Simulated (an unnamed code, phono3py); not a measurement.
# Scattering channels in AlAs (F-43m), one at a time

The second- and third-order constants of AlAs come from an earlier supercell run; what does phono3py make of them?

Measurements to reproduce:
- thermal conductivity 98 W/m/K near room temperature (given in “Combining the AFLOW GIBBS and Elastic Libraries to efficiently and robustly screen thermo-mechanical properties of solids”, 2017, arXiv:1611.05714)

Method: DFT LDA, scalar-relativistic, plane waves, PAW; PAW set soft_1; phono3py on the unnamed code's force constants, in phono3py 4.10.0.

## 1. Starting point

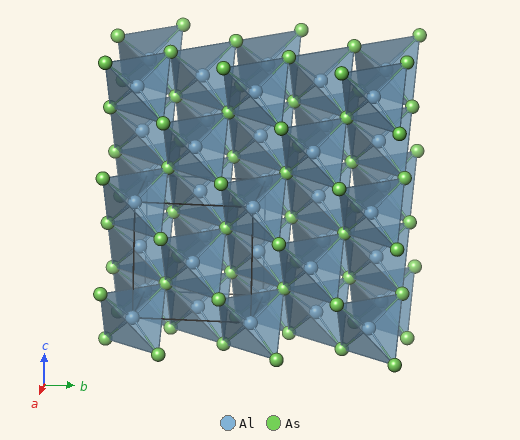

The starting structure, seen slightly off an axis (aluminium light blue, arsenic green). 1×2×2 cells are drawn. This picture shows the conventional cell, with its axes. Some periodic images of atoms are drawn too.

## 2. Relaxation-time solution

The base run: each mode relaxes on its own with natural isotopes, and rates are split into normal and umklapp parts.

Contents of phono3py.yaml:

```yaml
phono3py:
  version: "4.10.0"
  frequency_unit_conversion_factor: 15.633302
  symmetry_tolerance: 1.00000e-05

physical_unit:
  atomic_mass: "AMU"
  length: "angstrom"

space_group:
  type: "F-43m"
  number: 216
  Hall_symbol: "F -4 2 3"

primitive_matrix:
- [  1.000000000000000,  0.000000000000000,  0.000000000000000 ]
- [  0.000000000000000,  1.000000000000000,  0.000000000000000 ]
- [  0.000000000000000,  0.000000000000000,  1.000000000000000 ]

supercell_matrix:
- [   3,   0,   0 ]
- [   0,   3,   0 ]
- [   0,   0,   3 ]

# [primitive_cell block left out]
unit_cell:
  lattice:
  - [     0.000000000000000,     2.814436708000000,     2.814436708000000 ] # a
  - [     2.814436708000000,     0.000000000000000,     2.814436708000000 ] # b
  - [     2.814436708000000,     2.814436708000000,     0.000000000000000 ] # c
  points:
  - symbol: Al # 1
    coordinates: [  0.000000000000000,  0.000000000000000,  0.000000000000000 ]
    mass: 26.981538
    reduced_to: 1
  - symbol: As # 2
    coordinates: [  0.250000000000000,  0.250000000000000,  0.250000000000000 ]
    mass: 74.921595
    reduced_to: 2

# [supercell block left out]
phonon_supercell_matrix:
- [   6,   0,   0 ]
- [   0,   6,   0 ]
- [   0,   0,   6 ]

# [phonon_primitive_cell block left out]
# [phonon_supercell block left out]
nac:
  born_effective_charge:
  - # 1 (Al)
    - [  2.148050712557910,  0.000000000000000,  0.000000000000000 ]
    - [  0.000000000000000,  2.148050712557910,  0.000000000000000 ]
    - [  0.000000000000000,  0.000000000000000,  2.148050712557910 ]
  - # 2 (As)
    - [ -2.148050712557910,  0.000000000000000,  0.000000000000000 ]
    - [  0.000000000000000, -2.148050712557910,  0.000000000000000 ]
    - [  0.000000000000000,  0.000000000000000, -2.148050712557910 ]
  dielectric_constant:
    - [  9.438149166309426,  0.000000000000000,  0.000000000000000 ]
    - [  0.000000000000000,  9.438149166309424,  0.000000000000000 ]
    - [  0.000000000000000,  0.000000000000000,  9.438149166309429 ]
  unit_conversion_factor: 14.399645
```

On the command line:

```console
phono3py phono3py.yaml --mesh 19 19 19 --br --isotope --nu --ts 50 100 150 200 300 400 500 600 800
```

Output:

```text
Rust backend (phonors) using rayon (8 threads).
Running in phono3py.load mode.
Spglib version 2.8.0
----------------------------- General settings -----------------------------
Run mode: conductivity-RTA
HDF5 data compression filter: gzip
Crystal structure was read from "phono3py.yaml".
Supercell (dim): [3 3 3]
Phonon supercell (dim-fc2): [6 6 6]
Primitive matrix:
  [1. 0. 0.]
  [0. 1. 0.]
  [0. 0. 1.]
Spacegroup: F-43m (216)
Use -v option to watch primitive cell, unit cell, and supercell structures.
NAC parameters were read from "phono3py.yaml".
fc3 was read from "fc3.hdf5".
fc2 was read from "fc2.hdf5".
----------------------------- Force constants ------------------------------
Max drift of fc3: 0.00000000 (zzz) 0.00000000 (zzz) 0.00000000 (zzz)
Max drift of fc2: -0.00000000 (zz) -0.00000000 (zz)
--------------------------- Calculation settings ---------------------------
Non-analytical term correction (NAC): True
NAC unit conversion factor:  14.39964
BZ integration: Tetrahedron-method
Temperature:  50.0  100.0  150.0  200.0  300.0 ... 800.0
Cutoff frequency: 0.01
Mesh sampling: [ 19 19 19 ]
Generating grid system ... [ 19 19 19 ]
fc3-r2q-transformation over three atoms: True
--------------------------- Phonon calculations ----------------------------
Use NAC by Gonze et al. (no real space sum in current implementation)
  PRB 50, 13035(R) (1994), PRB 55, 10355 (1997)
  G-cutoff distance: 1.17, Number of G-points: 307, Lambda: 0.37
Running harmonic phonon calculations...
-------------------- Lattice thermal conductivity (RTA) --------------------
Running heat capacity calculations...
Running velocity calculations...
Running isotope scattering calculations with tetrahedron method...
======================= Grid point 0 (1/220) =======================
q-point: ( 0.00  0.00  0.00)
Boundary mean free path (millimeter): 1000.000
Mass variance parameters: 0.00e+00 0.00e+00
Number of triplets: 220
Frequency     group velocity (x, y, z)     |gv|
  -0.000   (   0.000    0.000    0.000)    0.000
  -0.000   (   0.000    0.000    0.000)    0.000
   0.000   (   0.000    0.000    0.000)    0.000
  10.749   (   0.000    0.000    0.000)    0.000
  10.749   (   0.000    0.000    0.000)    0.000
  10.749   (   0.000    0.000   -0.000)    0.000
======================= Grid point 1 (2/220) =======================
q-point: ( 0.05  0.00  0.00)
Boundary mean free path (millimeter): 1000.000
Mass variance parameters: 0.00e+00 0.00e+00
Number of triplets: 670
Frequency     group velocity (x, y, z)     |gv|
   0.469   ( -16.473   16.473   16.473)   28.531
   0.469   ( -16.473   16.473   16.473)   28.531
   1.026   ( -36.045   36.045   36.045)   62.431
  10.730   (   1.355   -1.355   -1.355)    2.347
  10.730   (   1.355   -1.355   -1.355)    2.347
  11.824   (   0.618   -0.618   -0.618)    1.071
[217 grid points left out]
======================= Grid point 1647 (220/220) =======================
q-point: (-0.26  0.47  0.21)
Boundary mean free path (millimeter): 1000.000
Mass variance parameters: 0.00e+00 0.00e+00
Number of triplets: 1810
Frequency     group velocity (x, y, z)     |gv|
   3.641   (  10.204    4.465   -0.000)   11.138
   3.959   (  -5.456    1.110    0.000)    5.567
   5.819   (   0.378   -2.165    0.000)    2.198
  10.023   (   4.693   -0.372   -0.000)    4.707
  10.117   (  -3.032    5.741   -0.000)    6.492
  10.260   (  -4.224   -8.706    0.000)    9.677
=================== End of collection of collisions ===================
----------- Thermal conductivity (W/m-k) with tetrahedron method -----------
#  T(K)        xx         yy         zz         yz         xz         xy
   50.0    1022.540   1022.540   1022.540     -0.000      0.000      0.000
  100.0     301.098    301.098    301.098     -0.000      0.000      0.000
  150.0     169.764    169.764    169.764     -0.000      0.000      0.000
  200.0     119.766    119.766    119.766     -0.000      0.000      0.000
  300.0      76.598     76.598     76.598     -0.000      0.000      0.000
  400.0      56.678     56.678     56.678     -0.000      0.000      0.000
  500.0      45.072     45.072     45.072     -0.000      0.000      0.000
  600.0      37.441     37.441     37.441     -0.000      0.000      0.000
  800.0      27.994     27.994     27.994     -0.000      0.000      0.000

Thermal conductivity related properties were written into
"kappa-m191919.hdf5".
Summary of calculation was written in "phono3py.yaml".
```

Elapsed: 22 s, on 8 threads of Arm Neoverse V2, shared host; peak memory 0.26 GiB; 2.5 min of CPU time.

Numbers from this step:

| Property | Result |
| --- | --- |
| κ at 300 K | 76.6 W/m/K |
| κ xx, yy, zz at 300 K | 76.6, 76.6, 76.6 W/m/K |
| normal share of three-phonon scattering at 300 K | 0.392 |

W/m/K. Kappa, by row:

| T (K) | xx | yy | zz | yz | xz | xy |
| --- | --- | --- | --- | --- | --- | --- |
| 50 | 1023 | 1023 | 1023 | 0 | 0 | 0 |
| 100 | 301.1 | 301.1 | 301.1 | 0 | 0 | 0 |
| 150 | 169.8 | 169.8 | 169.8 | 0 | 0 | 0 |
| 200 | 119.8 | 119.8 | 119.8 | 0 | 0 | 0 |
| 300 | 76.6 | 76.6 | 76.6 | 0 | 0 | 0 |
| 400 | 56.68 | 56.68 | 56.68 | 0 | 0 | 0 |
| 500 | 45.07 | 45.07 | 45.07 | 0 | 0 | 0 |
| 600 | 37.44 | 37.44 | 37.44 | 0 | 0 | 0 |
| 800 | 27.99 | 27.99 | 27.99 | 0 | 0 | 0 |

Table of lattice thermal conductivity, xx by temperature:

| temperature (K) | lattice thermal conductivity, xx (W/m/K) |
| --- | --- |
| 50 | 1023 |
| 100 | 301 |
| 150 | 170 |
| 200 | 120 |
| 300 | 76.6 |
| 400 | 56.7 |
| 500 | 45.1 |
| 600 | 37.4 |
| 800 | 28.0 |

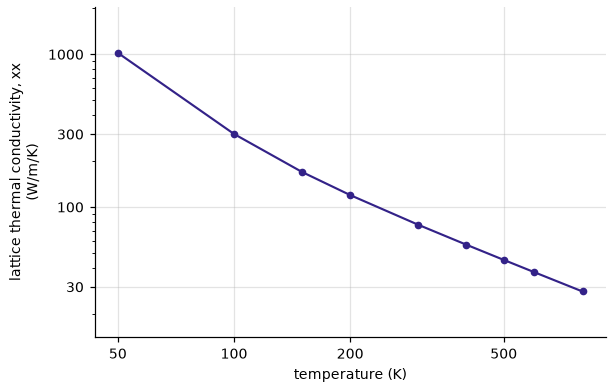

Lattice thermal conductivity, xx against temperature.

Table of mean scattering rate at 300 K by frequency:

| frequency (THz) | normal (1/ps) | umklapp (1/ps) |
| --- | --- | --- |
| 0.25 | 0.00105 | 9.1e-5 |
| 0.74 | 0.00266 | 3.2e-4 |
| 1.23 | 0.00317 | 3.8e-4 |
| 1.73 | 0.00515 | 0.00295 |
| 2.22 | 0.00641 | 0.011 |
| 2.72 | 0.00777 | 0.0221 |
| 3.21 | 0.00815 | 0.0212 |
| 3.70 | 0.00748 | 0.0149 |
| 4.20 | 0.0186 | 0.0271 |
| 4.69 | 0.0673 | 0.0539 |
| 5.19 | 0.0803 | 0.103 |
| 5.68 | 0.0535 | 0.143 |
| 6.17 | 0.0598 | 0.151 |
| 6.67 | - | - |
| 7.16 | - | - |
| 7.66 | - | - |
| 8.15 | - | - |
| 8.64 | - | - |
| 9.14 | - | - |
| 9.63 | - | - |
| 10.13 | 0.0203 | 0.0271 |
| 10.62 | 0.0263 | 0.0195 |
| 11.11 | 0.0363 | 0.079 |
| 11.61 | 0.084 | 0.161 |

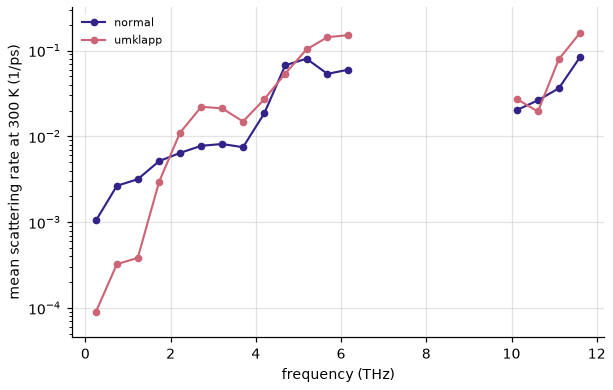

Mean scattering rate at 300 K against frequency.

The base value at 300 K is 76.6 W/(m K).

The lattice thermal conductivity, xx is 76.6 W/m/K at 300 K, going as T^-1.0 above 200 K.

## 3. Two programs, one set of constants

This step: DFT LDA, scalar-relativistic, plane waves, PAW; PAW set soft_1 (unnamed code).

The unnamed code's figure includes its coherence part. Comparison, by row:

| T (K) | unnamed-code RTA (W/m/K) | phono3py RTA (W/m/K) | difference (%) |
| --- | --- | --- | --- |
| 50 | 1032 | 1023 | -0.87 |
| 100 | 304.1 | 301.1 | -0.99 |
| 150 | 171.4 | 169.8 | -0.93 |
| 200 | 120.9 | 119.8 | -0.91 |
| 300 | 77.34 | 76.6 | -0.96 |
| 400 | 57.24 | 56.68 | -0.98 |
| 500 | 45.53 | 45.07 | -1.01 |
| 600 | 37.84 | 37.44 | -1.06 |
| 800 | 28.31 | 27.99 | -1.13 |

## 4. Without isotopes, third order supercell 3×3×3, supercell 6×6×6

Leaving out the isotope term shows how much the natural mass disorder scatters.

This step: DFT LDA, scalar-relativistic, plane waves, PAW; PAW set soft_1; phono3py on the unnamed code's force constants (phono3py 4.10.0).

phono3py.yaml is that of step 2.

On the command line:

```console
phono3py phono3py.yaml --mesh 19 19 19 --br --ts 50 100 150 200 300 400 500 600 800
```

Output:

```text
[banner, memory and clock lines left out]
Rust backend (phonors) using rayon (8 threads).
Running in phono3py.load mode.
Spglib version 2.8.0
----------------------------- General settings -----------------------------
Run mode: conductivity-RTA
HDF5 data compression filter: gzip
Crystal structure was read from "phono3py.yaml".
Supercell (dim): [3 3 3]
Phonon supercell (dim-fc2): [6 6 6]
Primitive matrix:
  [1. 0. 0.]
  [0. 1. 0.]
  [0. 0. 1.]
Spacegroup: F-43m (216)
Use -v option to watch primitive cell, unit cell, and supercell structures.
NAC parameters were read from "phono3py.yaml".
fc3 was read from "fc3.hdf5".
fc2 was read from "fc2.hdf5".
----------------------------- Force constants ------------------------------
Max drift of fc3: 0.00000000 (zzz) 0.00000000 (zzz) 0.00000000 (zzz)
Max drift of fc2: -0.00000000 (zz) -0.00000000 (zz)
--------------------------- Calculation settings ---------------------------
Non-analytical term correction (NAC): True
NAC unit conversion factor:  14.39964
BZ integration: Tetrahedron-method
Temperature:  50.0  100.0  150.0  200.0  300.0 ... 800.0
Cutoff frequency: 0.01
Mesh sampling: [ 19 19 19 ]
Generating grid system ... [ 19 19 19 ]
fc3-r2q-transformation over three atoms: True
--------------------------- Phonon calculations ----------------------------
  PRB 50, 13035(R) (1994), PRB 55, 10355 (1997)
  G-cutoff distance: 1.17, Number of G-points: 307, Lambda: 0.37
Running harmonic phonon calculations...
-------------------- Lattice thermal conductivity (RTA) --------------------
Running heat capacity calculations...
Running velocity calculations...
======================= Grid point 0 (1/220) =======================
q-point: ( 0.00  0.00  0.00)
Boundary mean free path (millimeter): 1000.000
Number of triplets: 220
Frequency     group velocity (x, y, z)     |gv|
  -0.000   (   0.000    0.000    0.000)    0.000
  -0.000   (   0.000    0.000    0.000)    0.000
   0.000   (   0.000    0.000    0.000)    0.000
  10.749   (   0.000    0.000    0.000)    0.000
  10.749   (   0.000    0.000    0.000)    0.000
  10.749   (   0.000    0.000   -0.000)    0.000
======================= Grid point 1 (2/220) =======================
q-point: ( 0.05  0.00  0.00)
Boundary mean free path (millimeter): 1000.000
Number of triplets: 670
Frequency     group velocity (x, y, z)     |gv|
   0.469   ( -16.473   16.473   16.473)   28.531
   0.469   ( -16.473   16.473   16.473)   28.531
   1.026   ( -36.045   36.045   36.045)   62.431
  10.730   (   1.355   -1.355   -1.355)    2.347
  10.730   (   1.355   -1.355   -1.355)    2.347
  11.824   (   0.618   -0.618   -0.618)    1.071
[217 grid points left out]
======================= Grid point 1647 (220/220) =======================
q-point: (-0.26  0.47  0.21)
Boundary mean free path (millimeter): 1000.000
Number of triplets: 1810
Frequency     group velocity (x, y, z)     |gv|
   3.641   (  10.204    4.465   -0.000)   11.138
   3.959   (  -5.456    1.110    0.000)    5.567
   5.819   (   0.378   -2.165    0.000)    2.198
  10.023   (   4.693   -0.372   -0.000)    4.707
  10.117   (  -3.032    5.741   -0.000)    6.492
  10.260   (  -4.224   -8.706    0.000)    9.677
=================== End of collection of collisions ===================
----------- Thermal conductivity (W/m-k) with tetrahedron method -----------
#  T(K)        xx         yy         zz         yz         xz         xy
   50.0    1022.540   1022.540   1022.540     -0.000      0.000      0.000
  100.0     301.098    301.098    301.098     -0.000      0.000      0.000
  150.0     169.764    169.764    169.764     -0.000      0.000      0.000
  200.0     119.766    119.766    119.766     -0.000      0.000      0.000
  300.0      76.598     76.598     76.598     -0.000      0.000      0.000
  400.0      56.678     56.678     56.678     -0.000      0.000      0.000
  500.0      45.072     45.072     45.072     -0.000      0.000      0.000
  600.0      37.441     37.441     37.441     -0.000      0.000      0.000
  800.0      27.994     27.994     27.994     -0.000      0.000      0.000

Thermal conductivity related properties were written into
"kappa-m191919.hdf5".
Summary of calculation was written in "phono3py.yaml".
```

Elapsed: 19 s, on 8 threads; peak memory 0.26 GiB.

W/m/K. Kappa, by row:

(Unchanged from step 2.)

Nothing changes, since the natural mass variance of these elements is zero or negligible.

## 5. Another q-mesh, third order supercell 3×3×3, supercell 6×6×6

The q-mesh of the transport sums changes, with the same scattering terms.

phono3py.yaml is that of step 4.

On the command line:

```console
phono3py phono3py.yaml --mesh 5 5 5 --br --isotope --ts 100 300 600
```

Output:

```text
[banner, memory and clock lines left out]
Rust backend (phonors) using rayon (8 threads).
Running in phono3py.load mode.
Spglib version 2.8.0
----------------------------- General settings -----------------------------
Run mode: conductivity-RTA
HDF5 data compression filter: gzip
Crystal structure was read from "phono3py.yaml".
Supercell (dim): [3 3 3]
Phonon supercell (dim-fc2): [6 6 6]
Primitive matrix:
  [1. 0. 0.]
  [0. 1. 0.]
  [0. 0. 1.]
Spacegroup: F-43m (216)
Use -v option to watch primitive cell, unit cell, and supercell structures.
NAC parameters were read from "phono3py.yaml".
fc3 was read from "fc3.hdf5".
fc2 was read from "fc2.hdf5".
----------------------------- Force constants ------------------------------
Max drift of fc3: 0.00000000 (zzz) 0.00000000 (zzz) 0.00000000 (zzz)
Max drift of fc2: -0.00000000 (zz) -0.00000000 (zz)
--------------------------- Calculation settings ---------------------------
Non-analytical term correction (NAC): True
NAC unit conversion factor:  14.39964
BZ integration: Tetrahedron-method
Temperature:  100.0  300.0  600.0
Cutoff frequency: 0.01
Mesh sampling: [ 5 5 5 ]
Generating grid system ... [ 5 5 5 ]
fc3-r2q-transformation over three atoms: True
--------------------------- Phonon calculations ----------------------------
  PRB 50, 13035(R) (1994), PRB 55, 10355 (1997)
  G-cutoff distance: 1.17, Number of G-points: 307, Lambda: 0.37
Running harmonic phonon calculations...
-------------------- Lattice thermal conductivity (RTA) --------------------
Running heat capacity calculations...
Running velocity calculations...
Running isotope scattering calculations with tetrahedron method...
======================= Grid point 0 (1/10) =======================
q-point: ( 0.00  0.00  0.00)
Boundary mean free path (millimeter): 1000.000
Mass variance parameters: 0.00e+00 0.00e+00
Number of triplets: 10
Frequency     group velocity (x, y, z)     |gv|
  -0.000   (   0.000    0.000    0.000)    0.000
  -0.000   (   0.000    0.000    0.000)    0.000
   0.000   (   0.000    0.000    0.000)    0.000
  10.749   (   0.000    0.000    0.000)    0.000
  10.749   (   0.000    0.000    0.000)    0.000
  10.749   (   0.000    0.000   -0.000)    0.000
======================= Grid point 1 (2/10) =======================
q-point: ( 0.20  0.00  0.00)
Boundary mean free path (millimeter): 1000.000
Mass variance parameters: 0.00e+00 0.00e+00
Number of triplets: 19
Frequency     group velocity (x, y, z)     |gv|
   1.569   ( -10.105   10.105   10.105)   17.503
   1.569   ( -10.105   10.105   10.105)   17.503
   3.611   ( -29.405   29.405   29.405)   50.932
  10.544   (   2.433   -2.433   -2.433)    4.214
  10.544   (   2.433   -2.433   -2.433)    4.214
  11.646   (   4.182   -4.182   -4.182)    7.244
[7 grid points left out]
======================= Grid point 40 (10/10) =======================
q-point: ( 0.60  0.40  0.20)
Boundary mean free path (millimeter): 1000.000
Mass variance parameters: 0.00e+00 0.00e+00
Number of triplets: 39
Frequency     group velocity (x, y, z)     |gv|
   3.371   (  -0.000    0.910   12.106)   12.140
   3.843   (  -0.000   14.291    2.012)   14.432
   5.716   (   0.000   -0.366    8.690)    8.697
   9.955   (  -0.000   -0.202   -0.801)    0.826
  10.247   (  -0.000    5.911   -3.956)    7.112
  10.466   (   0.000  -16.963   -4.629)   17.583
=================== End of collection of collisions ===================
----------- Thermal conductivity (W/m-k) with tetrahedron method -----------
#  T(K)        xx         yy         zz         yz         xz         xy
  100.0     197.341    197.341    197.341     -0.000     -0.000      0.000
  300.0      73.213     73.213     73.213     -0.000     -0.000      0.000
  600.0      37.251     37.251     37.251     -0.000     -0.000      0.000

Thermal conductivity related properties were written into
"kappa-m555.hdf5".
Summary of calculation was written in "phono3py.yaml".
```

Elapsed: 1.6 s, on 8 threads; peak memory 0.26 GiB.

This step gave:

| Property | Result |
| --- | --- |
| κ at 300 K | 73.21 W/m/K |
| κ xx, yy, zz at 300 K | 73.21, 73.21, 73.21 W/m/K |

W/m/K. Kappa, by row:

| T (K) | xx | yy | zz | yz | xz | xy |
| --- | --- | --- | --- | --- | --- | --- |
| 100 | 197.3 | 197.3 | 197.3 | 0 | 0 | 0 |
| 300 | 73.21 | 73.21 | 73.21 | 0 | 0 | 0 |
| 600 | 37.25 | 37.25 | 37.25 | 0 | 0 | 0 |

κ at 300 K goes from 76.6 in the base run to 73.2 W/(m K).

## 6. Another q-mesh, third order supercell 3×3×3, supercell 6×6×6 (run 2)

The q-mesh of the transport sums changes, with the same scattering terms.

phono3py.yaml is that of step 5.

On the command line:

```console
phono3py phono3py.yaml --mesh 7 7 7 --br --isotope --ts 100 300 600
```

Output:

```text
[banner, memory and clock lines left out]
Rust backend (phonors) using rayon (8 threads).
Running in phono3py.load mode.
Spglib version 2.8.0
----------------------------- General settings -----------------------------
Run mode: conductivity-RTA
HDF5 data compression filter: gzip
Crystal structure was read from "phono3py.yaml".
Supercell (dim): [3 3 3]
Phonon supercell (dim-fc2): [6 6 6]
Primitive matrix:
  [1. 0. 0.]
  [0. 1. 0.]
  [0. 0. 1.]
Spacegroup: F-43m (216)
Use -v option to watch primitive cell, unit cell, and supercell structures.
[...]
10.089   (  -0.456    5.675   -0.000)    5.694
  10.456   (  -7.780  -11.891    0.000)   14.210
=================== End of collection of collisions ===================
----------- Thermal conductivity (W/m-k) with tetrahedron method -----------
#  T(K)        xx         yy         zz         yz         xz         xy
  100.0     204.427    204.427    204.427     -0.000     -0.000      0.000
  300.0      61.058     61.058     61.058     -0.000     -0.000      0.000
  600.0      30.374     30.374     30.374     -0.000     -0.000      0.000

Thermal conductivity related properties were written into
"kappa-m777.hdf5".
Summary of calculation was written in "phono3py.yaml".
```

Elapsed: 1.7 s, on 8 threads; peak memory 0.26 GiB.

This mesh is too coarse for the transport sums: κ at 300 K comes out at 61.1 against 76.6 W/(m K) in the base run.

(Continued in part 2 of 5.)

[Logs are printed without paths, hosts, clocks, repeated set-up lines and the standing remarks that a program may print on its own settings, such as how far it seeks lower states.]

[Hosts, paths, dates, database ids (printed as entryN), source tags and the programs' standing remarks are cut or masked in the printed files.]

[A step with changed settings may run another functional than the one named; its input shows which.]
